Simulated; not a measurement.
## RbCl: electronic free energy of the static lattice less the lowest against volume, fitted and tested on a withheld row

System: RbCl, 1 Rb and 1 Cl in the cell, space group Pm-3m. From the study “RbCl: band edges against volume”.

Method: DFT LDA, scalar-relativistic, plane waves, PAW. Settings shared by all rows: cutoff 420 eV, 6×6×6 k-mesh, Gaussian occupations, smearing width 0.01 eV. A parabola through the 4 points from -1.3 to 1.9 GPa with the conduction minimum at Γ gives a gap of 5.10 eV and a slope of 207 meV/GPa at zero pressure. Semilocal functionals usually give gaps that are too small, and light masses that are too light along with them. Spin–orbit coupling is left out, which can shift and split bands of the heavier elements.

Each row is one run; the cell is scaled evenly and the fractional positions agree within 0.0002.

The table, with one value held back (times on 4 threads of Arm Neoverse V2, shared host):

| volume (Å³/atom) | electronic free energy of the static lattice less the lowest (meV/atom) | time |
| --- | --- | --- |
| 23.04 | 69.34 | 1.5 s |
| 24.395 | 26.39 | 1.9 s |
| 25.479 | ? | 1.9 s |
| 26.292 | 0.33 | 1.9 s |
| 27.919 | 0.00 | 1.8 s |
| 28.732 | 5.31 | 1.5 s |

Q: Fit the rows given and predict the electronic free energy of the static lattice less the lowest at volume = 25.479 Å³/atom.

**Law.** Energy against volume follows the Birch–Murnaghan form, which is a polynomial in the Eulerian strain: second order (which fixes B′ at 4), a parabola in t = (V/26.292)^(−2/3) − 1. In symbols, E = c0 + c1 t + c2 t², with electronic free energy of the static lattice less the lowest in meV/atom.

**Fit.** Least squares on 5 rows gives c0 = 0.13199, c1 = 230.64 and c2 = 5649.71.

| volume (Å³/atom) | t | computed | fit | computed − fit |
| --- | --- | --- | --- | --- |
| 23.04 | 0.092012 | 69.34 | 69.185 | 0.155 |
| 24.395 | 0.051192 | 26.39 | 26.744 | -0.354 |
| 26.292 | 0 | 0.33 | 0.132 | 0.198 |
| 27.919 | -0.039238 | 0.00 | -0.219 | 0.219 |
| 28.732 | -0.057448 | 5.31 | 5.528 | -0.218 |

The slope vanishes at t = -0.02041, so the minimum lies at V = 26.292 × (1 + t)^(−3/2) = 27.12 Å³/atom. There B = V d²E/dV² = (4/9)(1 + t)² (d²E/dt²) / V = 28.5 GPa.

**Prediction.** At volume = 25.479 Å³/atom, t = 0.021161, so the law predicts 7.542 meV/atom. The computed value is 7.47 meV/atom, 0.072 below the prediction. The row lies between fitted rows, so this is an interpolation. The miss is smaller than the rms residual of the fit, 0.238.

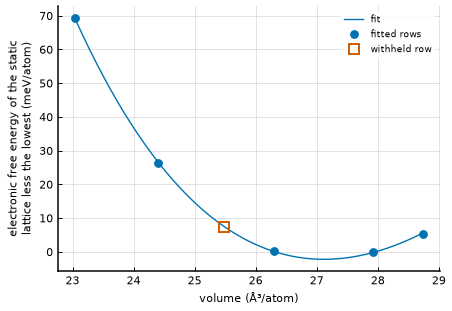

The rows, the fitted law and the withheld row.

[Hosts, paths, dates, database ids (printed as entryN), source tags and the programs' standing remarks are cut or masked in the printed files.]
